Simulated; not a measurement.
**FeNi (Tetrataenite): which magnetic order is lowest**

Aim: find out whether FeNi (Tetrataenite) carries moments, and which collinear order costs least.

Program: an electronic-structure code. Level of theory: LDA; plane-wave spin-polarised DFT, collinear, default PAW files, self-consistent single point. Results are calculated unless marked as measured.

## 1. Set-up

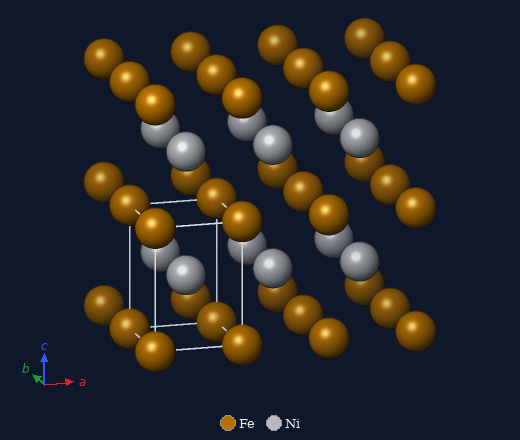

Start, viewed slightly off an axis; iron orange, nickel light grey. 3×2×2 cells are drawn. Some periodic images of atoms are drawn too.

As a file:

```cif
data_structure
_symmetry_space_group_name_H-M 'P4/mmm'
_symmetry_Int_Tables_number 123
_cell_length_a 2.5330
_cell_length_b 2.5330
_cell_length_c 3.5820
_cell_angle_alpha 90.000
_cell_angle_beta 90.000
_cell_angle_gamma 90.000
_cell_volume 22.98
loop_
_atom_site_label
_atom_site_type_symbol
_atom_site_symmetry_multiplicity
_atom_site_Wyckoff_symbol
_atom_site_fract_x
_atom_site_fract_y
_atom_site_fract_z
_atom_site_occupancy
Fe1 Fe 1 a 0.00000 0.00000 0.00000 1
Ni1 Ni 1 d 0.50000 0.50000 0.50000 1
```

## 2. Order 1, typed as ferro ++

The first start has every moment pointing the same way.

The input, input.yaml:

```yaml
crystal:
  lattice:
    - [2.533, 0.0, 0.0]
    - [0.0, 2.533, 0.0]
    - [0.0, 0.0, 3.582]
  atoms:
    - { symbol: Fe, position: [0.0, 0.0, 0.0], spin: 2.8 }
    - { symbol: Ni, position: [0.5, 0.5, 0.5], spin: 1.0 }
magnetization:
  spin_polarized: true
kpoints:
  mp_grid: { grid: [16, 16, 12] }
hamiltonian:
  xc: lda
scf:
  occupations: { method: fermi_dirac, width: 0.1 }
  lower_state_search: "off"
checkpoint:
  write: ground.run
  compress: false
  write_wavefunctions: false
  write_every: 100000
```

The run is started by

```sh
dft run input.yaml --threads 4 --pin off --max-ram 8192MiB --backend cpu --events-out ev --progress --plain --runs-dir out
```

Numbers of over 12 decimals in the logs are rounded to 6 here.

The program printed:

```text
Engine: dft, aarch64-unknown-linux-gnu
Pseudopotentials: kind: paw
Pseudopotential: Fe, paw, valence charge 16, recommended cutoff 420 eV (normal), Fe.paw
Pseudopotential: Ni, paw, valence charge 18, recommended cutoff 420 eV (normal), Ni.paw
Functional definition: SPW92
  exchange = slater_x
  correlation = pw_c
Crystal: 2 atoms, lattice volume = 22.982 Å³
Basis set: ecut = 420 eV, 451 PW (Γ)
Bands: 23, of which v1, the nominal top of the filled ones, is band 17 counted from 1 (16 counted from 0)
Symmetry: 16 space group operations
Space group: P4/mmm (ITA 123), of the structure as read, at distance tolerance 2.8e-5 Å
Magnetic group: BNS 123.339 (UNI 999), of the structure as read, at distance tolerance 2.8e-5 Å
k-points: 315 of 3072
Non-local potential: Fe, projectors of the file, l = 0: 3, l = 1: 2, l = 2: 3, l = 3: 1
Non-local potential: Ni, projectors of the file, l = 0: 3, l = 1: 2, l = 2: 3, l = 3: 1
PAW form: soft (Blöchl's): semilocal exchange-correlation on the pseudo side does not see the compensation charge
PAW frozen core: Fe, regenerated for the run's functional, and the local potential with it (the file was generated under x = pbe(κ = 0.804, μ = 0.219515), c = pbe(β = 0.066725))
PAW frozen core: Ni, regenerated for the run's functional, and the local potential with it (the file was generated under x = pbe(κ = 0.804, μ = 0.219515), c = pbe(β = 0.066725))
PAW one-centre angular grid: Fe, 590 points (default); XC on 64 Gauss nodes
PAW one-centre angular grid: Ni, 590 points (default); XC on 64 Gauss nodes
Initial density: superposition of atomic densities (chi_scale 0.1, normalization cell)
Starting moments: Σ|m| = 3.8 μB on 2 of 2 sites
Initial wavefunctions: pseudopotential atomic-orbital guess
Functional: x = slater, c = lda
SCF iter   1: F=—  HF=-10193.291881 eV  |F-HF|=—  |Δ(HF+E_count)|=         —  Δρ=7.31e-2 (↑3.80e-2 ↓7.31e-2)  dr2=1.90e0  dr2_m=2.13e-1  M=3.251 μB ∫|m|=3.326 μB  β_m=0.30  ethr=3.10e-3  ⟨swp⟩=4.7  Hψ=52214  notcnv=0
preconditioner: auto → none  [metal: Δε(μ)=0.004 eV  Ē_g=9.132 eV  σ=0.100 eV  W_gap=0.01  n_scr=6 (ndim 8)  ℏωp=32.9 eV  f_vac=0.000  D(μ)=1.71/eV (n_scr^D=20)  sad-step TF]
SCF iter   2: F=—  HF=-10193.312078 eV  |F-HF|=—  |Δ(HF+E_count)|=   2.02e-2  Δρ=5.19e-2 (↑3.09e-2 ↓5.19e-2)  dr2=1.12e0  dr2_m=5.33e-2  M=3.237 μB ∫|m|=3.342 μB  β_m=0.30  ethr=3.10e-3  ⟨swp⟩=2.2  Hψ=23417  notcnv=0  defer=86
SCF iter   3: F=—  HF=-10193.286792 eV  |F-HF|=—  |Δ(HF+E_count)|=   2.53e-2  Δρ=5.23e-2 (↑1.30e-2 ↓5.23e-2)  dr2=7.61e-1  dr2_m=1.07e-1  M=3.233 μB ∫|m|=3.355 μB  β_m=0.30  ethr=3.10e-3  ⟨swp⟩=2.5  Hψ=21134  notcnv=0  defer=86
SCF iter   4: F=—  HF=-10193.261000 eV  |F-HF|=—  |Δ(HF+E_count)|=   2.58e-2  Δρ=2.21e-2 (↑6.02e-3 ↓2.21e-2)  dr2=1.19e-1  dr2_m=2.56e-2  M=3.228 μB ∫|m|=3.367 μB  β_m=0.30  ethr=2.24e-3  ⟨swp⟩=2.0  Hψ=22286  notcnv=0  defer=91
SCF iter   5: F=—  HF=-10193.253102 eV  |F-HF|=—  |Δ(HF+E_count)|=   7.90e-3  Δρ=7.96e-3 (↑7.96e-3 ↓7.69e-3)  dr2=2.61e-2  dr2_m=5.76e-3  M=3.217 μB ∫|m|=3.370 μB  β_m=0.30  ethr=3.51e-4  ⟨swp⟩=2.0  Hψ=17693  notcnv=0  defer=92
SCF iter   6: F=—  HF=-10193.258530 eV  |F-HF|=—  |Δ(HF+E_count)|=   5.43e-3  Δρ=4.78e-3 (↑4.78e-3 ↓4.08e-3)  dr2=7.79e-4  dr2_m=3.91e-3  M=3.215 μB ∫|m|=3.377 μB  β_m=0.30  ethr=7.68e-5  ⟨swp⟩=1.3  Hψ=14913  notcnv=0  defer=92
Mixer restart at iter 6: flushing history
spin-set hold released at iteration 6 (site moments contracting): the magnetisation degrees of freedom join the quasi-Newton model from the next iteration; the mixer history was flushed
SCF iter   7: F=—  HF=-10193.262117 eV  |F-HF|=—  |Δ(HF+E_count)|=   3.59e-3  Δρ=6.18e-3 (↑3.02e-3 ↓6.18e-3)  dr2=6.33e-3  dr2_m=3.47e-3  M=3.213 μB ∫|m|=3.382 μB  β_m=0.30  ethr=2.29e-6  ⟨swp⟩=2.0  Hψ=19528  notcnv=0  defer=92
SCF iter   8: F=—  HF=-10193.266881 eV  |F-HF|=—  |Δ(HF+E_count)|=   4.76e-3  Δρ=1.18e-2 (↑6.77e-3 ↓1.18e-2)  dr2=6.72e-2  dr2_m=2.82e-3  M=3.209 μB ∫|m|=3.384 μB  β_m=0.03  ethr=2.29e-6  ⟨swp⟩=2.0  Hψ=28180  notcnv=0  defer=92  recentre
SCF iter   9: F=—  HF=-10193.262518 eV  |F-HF|=—  |Δ(HF+E_count)|=   4.36e-3  Δρ=3.10e-3 (↑3.10e-3 ↓3.09e-3)  dr2=4.22e-5  dr2_m=1.99e-3  M=3.212 μB ∫|m|=3.384 μB  β_m=0.06  ethr=2.29e-6  ⟨swp⟩=2.2  Hψ=26448  notcnv=0  defer=92
[...]
SCF iter  12: F=—  HF=-10193.265649 eV  |F-HF|=—  |Δ(HF+E_count)|=   1.73e-4  Δρ=6.89e-4 (↑2.97e-4 ↓6.89e-4)  dr2=5.73e-5  dr2_m=4.71e-5  M=3.209 μB ∫|m|=3.402 μB  β_m=0.89  ethr=5.24e-8  ⟨swp⟩=2.0  Hψ=25457  notcnv=0  defer=91
SCF iter  13: F=—  HF=-10193.265661 eV  |F-HF|=—  |Δ(HF+E_count)|=   1.15e-5  Δρ=4.26e-4 (↑2.41e-4 ↓4.26e-4)  dr2=6.33e-5  dr2_m=5.14e-6  M=3.211 μB ∫|m|=3.405 μB  β_m=0.87  ethr=5.24e-8  ⟨swp⟩=2.2  Hψ=22437  notcnv=0  defer=91
SCF iter  14: F=—  HF=-10193.265656 eV  |F-HF|=—  |Δ(HF+E_count)|=   4.93e-6  Δρ=3.78e-5 (↑2.30e-5 ↓3.78e-5)  dr2=3.12e-7  dr2_m=8.53e-8  M=3.211 μB ∫|m|=3.406 μB  β_m=0.82  ethr=5.24e-8  ⟨swp⟩=2.1  Hψ=19048  notcnv=0  defer=91
iter 15 met the thresholds in force, and the SCF goes on: an eigenvalue changes by 1.46 meV, over its tolerance of 0.50 meV (output.eigenvalues, Limitations)
SCF iter  15: F=-10193.265656 eV  HF=-10193.265656 eV  |F-HF|=6.51e-8  |Δ(HF+E_count)|=   1.02e-7  Δρ=1.27e-5 (↑1.02e-5 ↓1.27e-5)  dr2=7.72e-8  dr2_m=1.06e-8  M=3.211 μB ∫|m|=3.406 μB  β_m=0.76  ethr=2.94e-10  ⟨swp⟩=3.0  Hψ=37688  notcnv=0
iter 16 met the thresholds in force, and the SCF goes on: an eigenvalue changes by 0.74 meV, over its tolerance of 0.50 meV (output.eigenvalues, Limitations)
SCF iter  16: F=-10193.265656 eV  HF=-10193.265656 eV  |F-HF|=2.29e-8  |Δ(HF+E_count)|=   8.30e-9  Δρ=6.86e-6 (↑4.81e-6 ↓6.86e-6)  dr2=2.42e-8  dr2_m=6.96e-10  M=3.211 μB ∫|m|=3.406 μB  β_m=1.00  ethr=2.27e-10  ⟨swp⟩=1.0  Hψ=37683  notcnv=0
Mixer restart at iter 16: flushing history
SCF iter  17: F=-10193.265650 eV  HF=-10193.265656 eV  |F-HF|=5.62e-6  |Δ(HF+E_count)|=   3.35e-7  Δρ=1.17e-4 (↑4.72e-5 ↓1.17e-4)  dr2=5.79e-6  dr2_m=2.67e-7  M=3.211 μB ∫|m|=3.406 μB  β_m=1.00  ethr=7.13e-11  ⟨swp⟩=2.1  Hψ=25785  notcnv=0  defer=91  κ⁻¹=1.0e0(r=1)
SCF iter  18: F=-10193.265656 eV  HF=-10193.265656 eV  |F-HF|=3.24e-9  |Δ(HF+E_count)|=   3.36e-7  Δρ=2.28e-6 (↑2.28e-6 ↓2.27e-6)  dr2=3.32e-9  dr2_m=5.81e-11  M=3.211 μB ∫|m|=3.406 μB  ethr=7.13e-11  ⟨swp⟩=1.1  Hψ=42825  notcnv=0
SCF 1 converged in 18 iterations: F = -10193.265656 eV  dr2 = 3.32e-9
  greatest PAW one-centre occupation: 1.003 electrons in one spin orbital (limit 2), on the Fe atom at site 0 (counted from 0), in its partial waves of l = 1
No search for a lower state was made along the close's negative reading: the deck asks for none (scf.lower_state_search: off) (following: asked_to_warn; scf.lower_state_search in the input reference).
SCF converged after 18 iterations
an eigenvalue changed by more than its tolerance at an iteration that met the thresholds in force, so the SCF went on 2 times, its first undamped step at iteration 16: the last check found none over its tolerance
Magnetization: 3.2115 μB (18.6057 up, 15.3943 down)
Absolute magnetization: 3.4065 μB (∫|ρ↑−ρ↓|, with the PAW one-centre terms)
Spin contamination: 0.0623 ħ² per cell (⟨S²⟩ above its minimum at these occupations)
Per-site moments (μB) at R_I (Å): [(2.589251, 1.044833), (0.666847, 1.044833)]
Free energy (F): -10193.265656 eV
Harris-Foulkes:  -10193.265656 eV  (|F-HF|=3.24e-9)
Internal energy: -10193.214496 eV  (E = F + TS)
E sigma→0 (E₀):  -10193.240076 eV
Entropy (-TS):   -0.051159 eV (-25.580 meV/atom)
Fermi energy:    17.360222 eV
--- Per-component energies (eV) ---
  E_band       = -524.488589
  E_kinetic    = 631.432629
  E_local      = -5630.448896  (includes V_loc(G=0)·N_el)
  E_nonlocal   = 861.677352
  E_hartree    = 2348.232101
  E_xc         = -200.915852
  E_vxc        = -260.042960  (∫ρ·V_xc dr)
  E_paw        = -2868.562480  (= ΣΔE_a)
  E_vpaw       = -823.575267  (= ΣTr[D̂ρ^β])
  E_aug_tail   = 0.001178  (compensation charges beyond the density's cutoff)
  E_ewald      = -5335.466184
  E_core_change = 0.835656  (= ΣΔE_core)
  E_smearing   = -0.051159  (= −TS)
  E_closure    = 0.000000  (closes the sum)
  Σ components = -10193.265656   (vs F -10193.265656, Δ=0.00e0)
```

Run time: 10 s. Hardware: 4 threads of Arm Neoverse V1, shared host; peak memory 0.5 GiB; 38 s of CPU time.

In the SCF lines HF is the Harris–Foulkes energy and dr2 the Hartree energy of the density residual, in eV; the loop may stop once dr2 is under the threshold and the program's other checks hold. Hψ counts applications of the Hamiltonian.

Site moment by atom:

| atom | site moment (μB) |
| --- | --- |
| Fe1 | 2.59 |
| Ni2 | 0.67 |

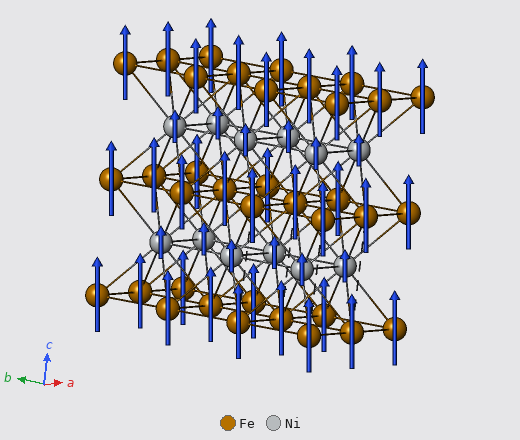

Site moment as arrows, the longest 2.59 μB. Up and down stand for the sign. Arrows give size and sign along the axis of quantisation, drawn up and down the page. Each arrow also spans its atom, so small moments look longer than they are. 2×3×2 cells are drawn. Some periodic images of atoms are drawn too.

The run ends ferromagnetic, with moments up to 2.59 μB.

## 3. Run 2 (antiferro q=(1/2,1/2,1/2) +−+−)

Wavevectors q are in fractions of the reciprocal vectors of the first cell as typed.

Opposed moments come next.

This order needs a doubled cell of 4 atoms.

input.yaml, the sections that differ from step 2:

```yaml
crystal:
  lattice:
    - [5.066, 0.0, 0.0]
    - [2.533, 2.533, 0.0]
    - [2.533, 0.0, 3.582]
  atoms:
    - { symbol: Fe, position: [0.0, 0.0, 0.0], spin: 2.8 }
    - { symbol: Fe, position: [0.5, 0.0, 0.0], spin: -2.8 }
    - { symbol: Ni, position: [0.75, 0.5, 0.5], spin: 1.0 }
    - { symbol: Ni, position: [0.25, 0.5, 0.5], spin: -1.0 }
kpoints:
  mp_grid: { grid: [15, 15, 15] }
# magnetization, hamiltonian, scf, checkpoint: as in step 2
```

The program printed:

```text
[...]
Crystal: 4 atoms, lattice volume = 45.965 Å³
Basis set: ecut = 420 eV, 899 PW (Γ)
Bands: 46, of which v1, the nominal top of the filled ones, is band 34 counted from 1 (33 counted from 0)
Symmetry: 8 space group operations
[...]
k-points: 288 of 3375 (time reversal used)
[...]
Starting moments: Σ|m| = 7.6 μB on 4 of 4 sites
Starting magnetic order: antiferromagnet; a translation exchanges its spin sublattices: spin-degenerate at every k-point
[...]
SCF iter   1: F=—  HF=-20386.520588 eV  |F-HF|=—  |Δ(HF+E_count)|=         —  Δρ=9.63e-2 (↑9.63e-2 ↓9.63e-2)  dr2=8.85e0  dr2_m=1.74e0  M=0.000 μB ∫|m|=5.984 μB  β_m=0.30  ethr=3.10e-3  ⟨swp⟩=4.8  Hψ=42163  notcnv=0  defer=377
[...]
spin=Collinear: Kerker preconditioning applied to the charge; magnetization (m = ρ↑ − ρ↓) channel mixes plain (no charge-response kernel on spin).
SCF iter   2: F=—  HF=-20386.846813 eV  |F-HF|=—  |Δ(HF+E_count)|=   3.26e-1  Δρ=1.12e-1 (↑1.12e-1 ↓1.12e-1)  dr2=1.69e1  dr2_m=7.50e-1  M=0.000 μB ∫|m|=5.377 μB  β_m=0.30  ethr=3.10e-3  ⟨swp⟩=2.9  Hψ=23787  notcnv=0  defer=694
[...]
SCF iter  20: F=-20386.231646 eV  HF=-20386.231646 eV  |F-HF|=2.84e-8  |Δ(HF+E_count)|=   3.71e-8  Δρ=5.17e-6 (↑5.17e-6 ↓5.17e-6)  dr2=3.46e-8  dr2_m=7.25e-10  M=0.000 μB ∫|m|=5.061 μB  ethr=1.47e-10  ⟨swp⟩=1.8  Hψ=31003  notcnv=0
SCF 1 converged in 20 iterations: F = -20386.231646 eV  dr2 = 3.46e-8
[...]
SCF converged after 20 iterations
Magnetization: 0.0000 μB (34.0000 up, 34.0000 down)
Absolute magnetization: 5.1169 μB (∫|ρ↑−ρ↓|, with the PAW one-centre terms)
[...]
Per-site moments (μB) at R_I (Å): [(2.413140, 1.044833), (-2.413140, 1.044833), (4.203700629209332e-6, 1.044833), (-4.203700629209329e-6, 1.044833)]
Free energy (F): -20386.231646 eV
[...]
Internal energy: -20386.063812 eV  (E = F + TS)
E sigma→0 (E₀):  -20386.147729 eV
Entropy (-TS):   -0.167834 eV (-41.959 meV/atom)
Fermi energy:    17.499334 eV
[...]
```

Wall time 27 s (4 threads); peak memory 0.88 GiB.

Site moment by atom:

| atom | site moment (μB) |
| --- | --- |
| Fe1 | 2.41 |
| Fe2 | -2.41 |
| Ni3 | 0.00 |
| Ni4 | 0.00 |

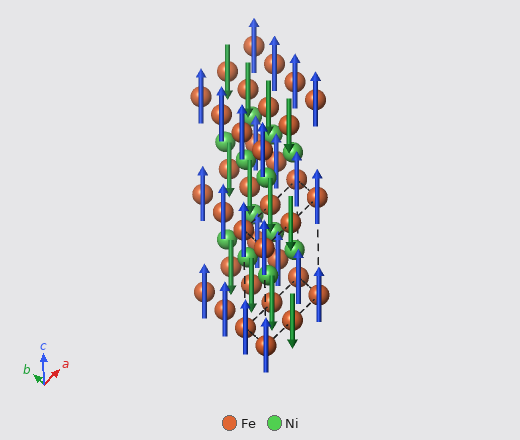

Site moment as arrows, the longest 2.41 μB. Up and down stand for the sign. Arrows give size and sign along the axis of quantisation, drawn up and down the page. The two directions have two colours. 1×3×2 cells are drawn. Some periodic images of atoms are drawn too.

The run ends antiferromagnetic, with moments up to 2.41 μB; some typed moments fell under 0.15 μB, 74.9 meV an atom above the first run in free energy.

## 4. Order 3, typed as antiferro q=(0,1/2,1/2) +−+−

The density is converged from the given moments; the state reached depends on that start.

This order needs a doubled cell of 4 atoms.

This run holds the same structure in another cell (a 5.066 → 2.533 Å, b 3.582 → 5.066 Å, α 65.9 → 54.7°, β 54.7 → 90.0°, γ 45.0 → 90.0°).

input.yaml, the sections that differ from step 3:

```yaml
crystal:
  lattice:
    - [2.533, 0.0, 0.0]
    - [0.0, 5.066, 0.0]
    - [0.0, 2.533, 3.582]
  atoms:
    - { symbol: Fe, position: [0.0, 0.0, 0.0], spin: 2.8 }
    - { symbol: Fe, position: [0.0, 0.5, 0.0], spin: -2.8 }
    - { symbol: Ni, position: [0.5, 0.0, 0.5], spin: 1.0 }
    - { symbol: Ni, position: [0.5, 0.5, 0.5], spin: -1.0 }
kpoints:
  mp_grid: { grid: [15, 9, 11] }
# magnetization, hamiltonian, scf, checkpoint: as in step 3
```

The program printed:

```text
[...]
Crystal: 4 atoms, lattice volume = 45.965 Å³
Basis set: ecut = 420 eV, 907 PW (Γ)
Bands: 46, of which v1, the nominal top of the filled ones, is band 34 counted from 1 (33 counted from 0)
Symmetry: 4 space group operations
[...]
k-points: 400 of 1485
[...]
Starting moments: Σ|m| = 7.6 μB on 4 of 4 sites
[...]
Absolute magnetization: 5.0041 μB (∫|ρ↑−ρ↓|, with the PAW one-centre terms)
[...]
Per-site moments (μB) at R_I (Å): [(2.343393, 1.044833), (-2.343393, 1.044833), (3.0169872223297615e-5, 1.044833), (-3.0169872223297615e-5, 1.044833)]
Free energy (F): -20386.038235 eV
[...]
Internal energy: -20385.817354 eV  (E = F + TS)
E sigma→0 (E₀):  -20385.927795 eV
Entropy (-TS):   -0.220881 eV (-55.220 meV/atom)
Fermi energy:    17.419545 eV
[...]
[key lines of the parts left out:]
SCF converged after 20 iterations
Magnetization: 0.0000 μB (34.0000 up, 34.0000 down)
```

Wall time 22 s (4 threads); peak memory 1.1 GiB; 84 s of CPU time.

(Continued in part 2 of 2.)

[Logs and program files are shortened in this print: banners, set-up blocks, solver, clock and traceback lines can be left out without a mark of their own.]

[Logs are printed without paths, hosts, clocks, repeated set-up lines and the standing remarks that a program may print on its own settings, such as how far it seeks lower states.]

[Hosts, paths, dates, database ids (printed as entryN), source tags and the programs' standing remarks are cut or masked in the printed files.]

[Where a cell is said to come from a database of computed structures, the database is the Materials Project.]
